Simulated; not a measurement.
# BN (F-43m) under biaxial strain in the (111) plane, part 3 of 3

Wanted: the shifts of the zone-centre modes of BN (F-43m) with strain.

DFT PBE, scalar-relativistic, plane waves, PAW; PAW set soft_1.

So far, highest optical mode at the zone centre (no LO-TO term) (cm⁻¹): step 4 (modes at rest) 1025; step 6 (strain 4 %) 1026.

## 8. Modes of this member: biaxial strain of -4 % in the (111) plane

The zone-centre modes follow for biaxial strain of -4 % in the (111) plane, with the response to a field.

input.yaml reads:

```yaml
crystal:
  lattice:
    - [0.0562170745, 1.7957781916, 1.7957781916]
    - [1.7957781916, 0.0562170745, 1.7957781916]
    - [1.7957781916, 1.7957781916, 0.0562170745]
  atoms:
    - { symbol: B, position: [0.0005404182, 0.0005404182, 0.0005404182] }
    - { symbol: "N", position: [0.2494595818, 0.2494595818, 0.2494595818] }
kpoints:
  mp_grid: { grid: [12, 12, 12] }
hamiltonian:
  xc: pbe
  pseudopotentials: { kind: paw, paw: { folder: soft_1 } }
scf:
  occupations: { method: fixed }
output:
  eigenvalues: true
phonons:
  method: dfpt
  dielectric: true
  rigid_motions: translations
```

Command:

```bash
dft run input.yaml --threads 4 --pin off --max-ram 10240MiB --backend cpu --events-out ev --progress --plain --runs-dir out
```

Numbers of over 12 decimals in the logs are rounded to 6 here.

The log of the run:

```text
[...]
Crystal: 2 atoms, lattice volume = 11.038 Å³
Basis set: ecut = 420 eV, 211 PW (Γ), exchange–correlation on 36×36×36 points (8 copies of the dense FFT grid, shifted against one another)
Bands: 8, of which v1, the nominal top of the filled ones, is band 4 counted from 1 (3 counted from 0)
Symmetry: 6 space group operations
k-points: 476 of 1728 (irreducible under 2 space group operations, time reversal used)
[...]
optical modes at Γ + LO–TO along q̂ = [1.0000, 0.0000, 0.0000]:
      ω (cm⁻¹)  modes    IR ((D/Å)²/amu)
[...]
optical modes at Γ + LO–TO along q̂ = [0.0000, 1.0000, 0.0000]:
      ω (cm⁻¹)  modes    IR ((D/Å)²/amu)
[...]
1360.40      1            13.2339
  optical modes at Γ + LO–TO along q̂ = [0.0000, 0.0000, 1.0000]:
      ω (cm⁻¹)  modes    IR ((D/Å)²/amu)
       1075.82      1            14.0297
       1163.08      1            12.9911
       1360.40      1            13.2339
[key lines of the parts left out:]
SCF converged after 8 iterations
Free energy (F): -542.145262 eV
Fermi energy:    12.418198 eV
```

Run time: 13 s. Hardware: 4 threads of Intel Xeon at 2.50GHz (Skylake/Cascade Lake), shared host; peak memory 0.45 GiB; 44 s of CPU time.

Numbers from this step:

* sum-rule residual before enforcement: 2.06e-5 eV/Å²
* miss of the charge sum rule: 4.84e-6 e
* highest optical mode at the zone centre (no LO-TO term): 1163 cm⁻¹
* lowest optical zone-centre mode: 1043 cm⁻¹
* mean high-frequency dielectric constant: 4.565
* largest Born charge (third of the trace): 1.883 e
* mean static dielectric constant: 6.647
* top of the zone-centre spectrum with the field: 1360 cm⁻¹

Without the LO-TO term. Patterns of degenerate modes are one choice out of their space. The modes at Γ (shares of kinetic energy by element, %):

```
mode  frequency (cm⁻¹)  symmetry  B %  N %
   1               0.0  acoustic   44   56
   2               0.0  acoustic   44   56
   3               0.0  acoustic   44   56
   4            1042.8        A1   56   44
   5            1163.1         E   56   44
   6            1163.1         E   56   44
```

Transverse modes. Infrared lines, with heights relative to the strongest:

```
position (cm⁻¹)  label  relative intensity
           1043     A1                  55
           1163      E                 100
```

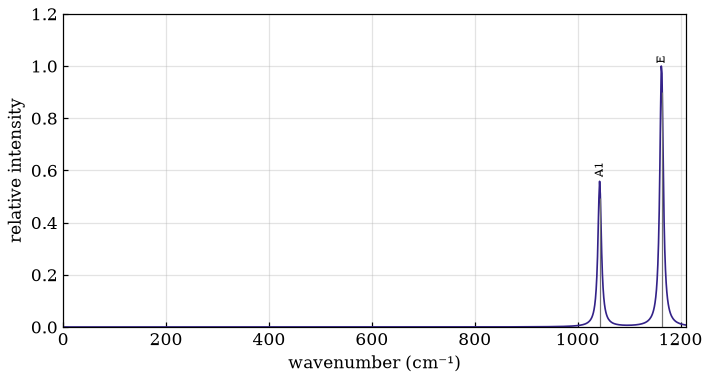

The infrared spectrum, broadened with Lorentzians of width 8 cm⁻¹; bars mark the lines.

Without the LO-TO term the lowest optical mode is real, 1043 cm⁻¹, and the highest lies at 1163.1 cm⁻¹.

Between step 4 and this run (strain -4 %) the value for the highest optical mode at the zone centre (no LO-TO term) moves from 1025 cm⁻¹ to 1163 cm⁻¹ (+13 %).

## 9. The series together

The members are set side by side, also those not shown above.

Stress is positive in compression; energies are extrapolated to zero smearing, and E0 is that at rest; the axis is the normal of the plane; the edges not held and the atoms are relaxed in each cell. State of the crystal along the series:

```
strain (%)  in-plane stress (GPa)  free strain along [111] (%)  E - E0 (meV/atom)  gap on mesh (eV)  ε∞ along the axis  ε∞ across the axis, mean  ε0 along the axis  ε0 across the axis, mean  largest Born charge in size, a third of the trace (e)
        -4                   49.4                       0.6536              67.41             4.344              4.754                      4.47               7.29                     6.326                                                  1.883
        -3                  35.36                       0.4881              36.94             4.396              4.716                     4.501              7.217                     6.464                                                   1.89
        -2                  22.49                       0.3238              15.97             4.432               4.68                     4.535              7.138                     6.618                                                  1.898
        -1                  10.73                       0.1604              3.857             4.452              4.646                     4.573              7.057                     6.788                                                  1.905
         0              -0.008916                            0                  0             4.458              4.615                     4.615              6.976                     6.976                                                  1.914
         1                 -9.761                      -0.1592              3.667             4.404              4.587                     4.661              6.897                     7.184                                                  1.923
         2                 -18.61                      -0.3148              14.39             4.355              4.562                      4.71              6.821                     7.413                                                  1.933
         3                 -26.62                      -0.4671              31.61             4.311               4.54                     4.764               6.75                     7.667                                                  1.943
         4                 -33.83                      -0.6154              54.76             4.273              4.521                     4.822              6.685                     7.947                                                  1.955
```

Without the LO-TO term; optical modes are counted from below at rest and tracked from member to member by their patterns, and modes that stay within 0.3 cm⁻¹ of each other stand once; labels, where given, are those at rest; the edges not held and the atoms are relaxed in each cell. Optical modes along the series:

```
strain (%)  optical mode 1 T2, doublet (cm⁻¹)  optical mode 2 T2, singlet (cm⁻¹)
        -4                               1163                               1043
        -3                               1129                               1036
        -2                               1094                               1031
        -1                               1060                               1027
         0                               1025                               1025
         1                              991.1                               1024
         2                              957.2                               1024
         3                              923.6                               1025
         4                              890.3                               1026
```

Value and slope at zero strain of a cubic (a lower polynomial where under five rows exist) through the rows within 2 % of rest. Slopes at rest:

```
                      mode  frequency (cm⁻¹)  shift per percent of strain (cm⁻¹)  shift per GPa of compressive stress (cm⁻¹)
optical mode 1 T2, doublet              1025                              -34.29                                        3.35
optical mode 2 T2, singlet              1025                               -1.53                                        0.15
```

## 10. Summary of results

| Quantity | Value |
| --- | --- |
| members | 9 |
| highest optical mode at the zone centre (no LO-TO term), at rest | 1025 cm⁻¹ |
| biaxial modulus in the (111) plane | 1023 GPa |
| optical mode 1 T2, doublet, shift per percent | -34.29 cm⁻¹ |
| optical mode 2 T2, singlet, shift per percent | -1.53 cm⁻¹ |

What this shows: The stress changes by 10.23 GPa for each percent, a biaxial modulus of 1023 GPa in the (111) plane. For each percent the free edge responds with -0.16 %. The strain lowers the symmetry: the level at 1025.3 cm⁻¹ splits, into 1163.1 and 1042.8 cm⁻¹ at -4 %. Within 2 % of rest optical mode 2 T2, singlet bends away from a straight line, so a single slope holds only near rest. The fastest shift in the table of slopes is -34.3 cm⁻¹ for each percent (optical mode 1 T2, doublet), or 3.4 cm⁻¹ for each GPa of compressive stress. For small strain, the measured shift of a line that Raman or infrared light can see, divided by its slope, estimates the stress, if the state of stress is of this kind. For infrared-active modes these slopes hold for the transverse lines; longitudinal ones carry the field and shift otherwise. These are harmonic frequencies at zero temperature: anharmonic shifts, linewidths and thermal expansion are left out. Only the zone centre was solved, so an instability at another wavevector cannot show here.

[Logs are printed without paths, hosts, clocks, repeated set-up lines and the standing remarks that a program may print on its own settings, such as how far it seeks lower states.]

[Hosts, paths, dates, database ids (printed as entryN), source tags and the programs' standing remarks are cut or masked in the printed files.]
